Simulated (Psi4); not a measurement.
# SiH3Cl (chlorosilane): SVWN5/aug-cc-pVDZ

Aim: the energy change on altering one bond length of SiH3Cl (chlorosilane) at SVWN5/aug-cc-pVDZ, from 2 runs. 

Program for the calculation: Psi4 1.11.

9 further runs of the same task are left out: 7 that didn't finish, 2 set aside as unsound or not needed.

**Measured values to compare with.**

From NIST CCCBDB, for the gas: dipole moment 1.31 D.

How close the calculation comes is told below.

### Step 1. The molecule

SiH3Cl: 5 atoms, total charge 0, spin state singlet. SMILES: `[SiH3]Cl`. Geometry: relaxed at PBE0-D4/def2-TZVP.

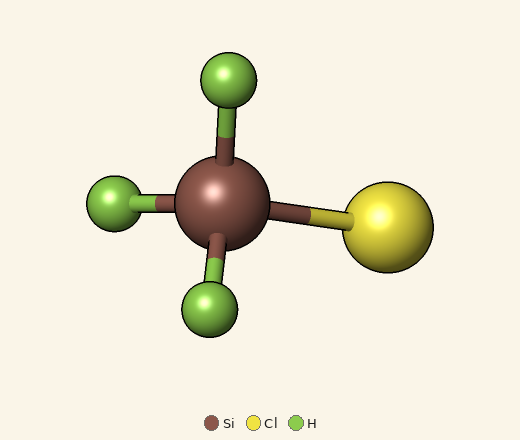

The structure, seen from a chosen angle (silicon brown, chlorine yellow, hydrogen green).

### Step 2. Energy and gradient at SVWN5/aug-cc-pVDZ

Contents of calc.py:

```python
import psi4

psi4.set_memory('1600 MB')
psi4.set_num_threads(1)
psi4.core.set_output_file('output.dat', False)

mol = psi4.geometry("""
0 1
Si    -0.112000     0.018600    -0.030900
Cl     1.838300    -0.513500     0.329900
H     -0.950900    -0.488300     1.079100
H     -0.534700    -0.585700    -1.314900
H     -0.190800     1.495400    -0.104700
symmetry c1
no_reorient
no_com
""")

psi4.set_options({
    'basis': 'aug-cc-pVDZ',
    'puream': True,
    'e_convergence': 1e-09,
    'd_convergence': 1e-08,
    'scf_type': 'pk',
    'dft_radial_points': 99,
    'dft_spherical_points': 590,
})

result, w = psi4.gradient("scf", dft_functional={"name": "SVWN5", "x_functionals": {"LDA_X": {}}, "c_functionals": {"LDA_C_VWN": {}}}, return_wfn=True)
psi4.oeprop(w, "MAYER_INDICES", "DIPOLE", "LOWDIN_CHARGES", title="SCF")
print('gradient / Eh bohr^-1')
print(result.np.round(6))
print(f'energy = {w.energy():.10f} Eh')
for k, v in sorted(psi4.core.scalar_variables().items()):
    print(f'{k:45s} {v:18.10f}')
```

Started as:

```bash
$ python calc.py
```

output.dat, shortened:

```text
[...]
  Running in c1 symmetry.
[...]
  Nuclear repulsion =   86.337218216617615
[...]
  Multiplicity = 1
[...]
  Nalpha       = 17
  Nbeta        = 17
[...]
    Number of basis functions: 81
[...]
   @RKS iter   1:  -748.76945017657647   -1.22677e-01   4.03919e-03 ADIIS/DIIS
[...]
   @RKS iter  10:  -748.85164600640292   -1.13687e-12   1.41632e-09 DIIS
[...]
    Orbital Energies [Eh]
    ---------------------
    Doubly Occupied:
       1A   -100.314283     2A    -65.170932     3A     -9.143334
       4A     -7.001014     5A     -6.993459     6A     -6.993459
       7A     -5.066365     8A     -3.510377     9A     -3.506083
      10A     -3.506083    11A     -0.762701    12A     -0.506505
      13A     -0.362936    14A     -0.348583    15A     -0.348577
      16A     -0.283574    17A     -0.283569
[...]
  @RKS Final Energy:  -748.85164600640292
   => Energetics <=
    Nuclear Repulsion Energy =             86.3372182166176145
    One-Electron Energy =               -1209.9028343806023713
    Two-Electron Energy =                 422.2615411653061983
    DFT Exchange-Correlation Energy =     -47.5475710077244571
    Empirical Dispersion Energy =           0.0000000000000000
    VV10 Nonlocal Energy =                  0.0000000000000000
    Total Energy =                       -748.8516460064029161
[...]
  -Total Gradient:
     Atom            X                  Y                   Z
    ------   -----------------  -----------------  -----------------
       1        0.004353598729    -0.001176933653     0.000772153670
       2       -0.010174264685     0.002774340210    -0.001879647873
       3        0.004093884088     0.002923892628    -0.006193592948
       4        0.001813883306     0.003475197969     0.006990572872
       5       -0.000083651566    -0.007997582744     0.000310962520
[...]
 Multipole Moments:
 ------------------------------------------------------------------------------------
     Multipole            Electronic (a.u.)      Nuclear  (a.u.)        Total (a.u.)
 ------------------------------------------------------------------------------------
 L = 1.  Multiply by 2.5417464519 to convert [e a0] to [Debye]
 Dipole X            :        -53.4327162           52.9249927           -0.5077236
 Dipole Y            :         15.3465033          -15.2079489            0.1385543
 Dipole Z            :         -9.2311885            9.1372038           -0.0939848
 Magnitude           :                                                    0.5346154
[...]
```

The script printed:

```text
gradient / Eh bohr^-1
[[ 4.3540e-03 -1.1770e-03  7.7200e-04]
 [-1.0174e-02  2.7740e-03 -1.8800e-03]
 [ 4.0940e-03  2.9240e-03 -6.1940e-03]
 [ 1.8140e-03  3.4750e-03  6.9910e-03]
 [-8.4000e-05 -7.9980e-03  3.1100e-04]]
energy = -748.8516460064 Eh
CURRENT ENERGY                                   -748.8516460064
CURRENT REFERENCE ENERGY                         -748.8516460064
DD SOLVATION ENERGY                                 0.0000000000
DFT FUNCTIONAL TOTAL ENERGY                      -748.8516460064
DFT TOTAL ENERGY                                 -748.8516460064
DFT VV10 ENERGY                                     0.0000000000
DFT XC ENERGY                                     -47.5475710077
GRID ELECTRONS ALPHA                               17.0000001083
GRID ELECTRONS BETA                                17.0000001083
GRID ELECTRONS TOTAL                               34.0000002167
NUCLEAR REPULSION ENERGY                           86.3372182166
ONE-ELECTRON ENERGY                             -1209.9028343806
PCM POLARIZATION ENERGY                             0.0000000000
PE ENERGY                                           0.0000000000
SCF ITERATION ENERGY                             -748.8516460064
SCF ITERATIONS                                     10.0000000000
SCF TOTAL ENERGY                                 -748.8516460064
TWO-ELECTRON ENERGY                               422.2615411653
XC GRID RADIAL POINTS                              99.0000000000
XC GRID SPHERICAL POINTS                          590.0000000000
XC GRID TOTAL POINTS                           282717.0000000000
```

Run time: 38 s. Hardware: 1 thread of Intel Xeon Platinum 8259CL at 2.50GHz (Skylake/Cascade Lake), shared host; peak memory 0.55 GiB.

### Step 3. The distorted shape

Contents of job.dat:

```
memory 1600 MB

molecule m {
  0 1
  Si
  Cl 1 2.053528
  H 1 1.480811 2 108.52006
  H 1 1.480713 3 110.40053 2 118.82183
  H 1 3.2576 4 110.4028 3 -122.35536
  units angstrom
  symmetry c1
  no_reorient
  no_com
}

set globals {
  basis                aug-cc-pVDZ
  puream               true
  e_convergence        1e-09
  d_convergence        1e-08
  scf_type             pk
  dft_radial_points    99
  dft_spherical_points 590
}

energy_value, wavefunction = gradient('scf', dft_functional={"name": "SVWN5", "x_functionals": {"LDA_X": {}}, "c_functionals": {"LDA_C_VWN": {}}}, return_wfn=True)
oeprop(wavefunction, 'DIPOLE', 'MAYER_INDICES', 'WIBERG_LOWDIN_INDICES', title='SCF')
print_variables()
```

Started as:

```bash
$ psi4 job.dat job.out -n 1
```

job.out, shortened:

```text
[...]
  Running in c1 symmetry.
[...]
  Nuclear repulsion =   82.380993299933351
[...]
  Multiplicity = 1
[...]
  Nalpha       = 17
  Nbeta        = 17
[...]
    Number of basis functions: 81
[...]
   @RKS iter   1:  -748.43314974755731    5.60939e-02   5.64140e-03 DIIS/ADIIS
[...]
   @RKS iter  17:  -748.70369765385908   -6.48015e-12   7.18533e-10 DIIS
[...]
  @RKS Final Energy:  -748.70369765385908
   => Energetics <=
    Nuclear Repulsion Energy =             82.3809932999333512
    One-Electron Energy =               -1201.1441886759862427
    Two-Electron Energy =                 417.4330146175827281
    DFT Exchange-Correlation Energy =     -47.3735168953890238
    Empirical Dispersion Energy =           0.0000000000000000
    VV10 Nonlocal Energy =                  0.0000000000000000
    Total Energy =                       -748.7036976538590807
[...]
  -Total Gradient:
     Atom            X                  Y                   Z
    ------   -----------------  -----------------  -----------------
       1       -0.021983518923     0.012653918166     0.005948957432
       2       -0.000973495435     0.000564972723    -0.004087845712
       3       -0.004359119784    -0.008342047090     0.003101239268
       4        0.005074817814     0.007963798836     0.003109991725
       5        0.022248813134    -0.012844971600    -0.008073827500
[...]
 Multipole Moments:
 ------------------------------------------------------------------------------------
     Multipole            Electronic (a.u.)      Nuclear  (a.u.)        Total (a.u.)
 ------------------------------------------------------------------------------------
 L = 1.  Multiply by 2.5417464519 to convert [e a0] to [Debye]
 Dipole X            :         -2.0062102            1.3250671           -0.6811432
 Dipole Y            :          1.1580438           -0.7648420            0.3932018
 Dipole Z            :          5.6776825           -5.7628843           -0.0852017
 Magnitude           :                                                    0.7910897
[...]
```

It took 39 s on 1 thread of Intel Xeon Platinum 8259CL at 2.50GHz (Skylake/Cascade Lake), shared host; peak memory 0.59 GiB.

### Step 4. Results

Level: SVWN5/aug-cc-pVDZ.

```
                                                          quantity          value
                                         first shape: total energy  -748.85165 Eh
                                        first shape: dipole moment         1.36 D
                                          first shape: HOMO energy       -7.72 eV
                                          first shape: LUMO energy       -1.38 eV
                                        first shape: HOMO–LUMO gap        6.33 eV
                             first shape: largest force on an atom     0.551 eV/Å
                                     distorted shape: total energy  -748.70370 Eh
                                    distorted shape: dipole moment         2.01 D
                                      distorted shape: HOMO energy       -6.00 eV
                                      distorted shape: LUMO energy       -4.70 eV
                                    distorted shape: HOMO–LUMO gap        1.31 eV
                         distorted shape: largest force on an atom     1.385 eV/Å
energy change with the Si1–H5 bond stretched from 1.481 to 3.258 Å       4.026 eV
```

What this shows: One bond (distorted shape) is far stretched, which a spin-restricted single reference describes badly; a broken-symmetry solution may lie lower. With the Si1–H5 bond stretched from 1.481 to 3.258 Å the energy rises by 4.03 eV (93 kcal/mol). The first shape isn't relaxed at this level, so the change isn't measured from a minimum. A restricted reference can't describe the breaking bond well at this length. The largest force (first shape) is 0.55 eV/Å: the shape isn't a stationary point for this species at this level. The measured dipole moment is 1.31 D (NIST CCCBDB); the computed value is 0.05 D (4 %) too high.
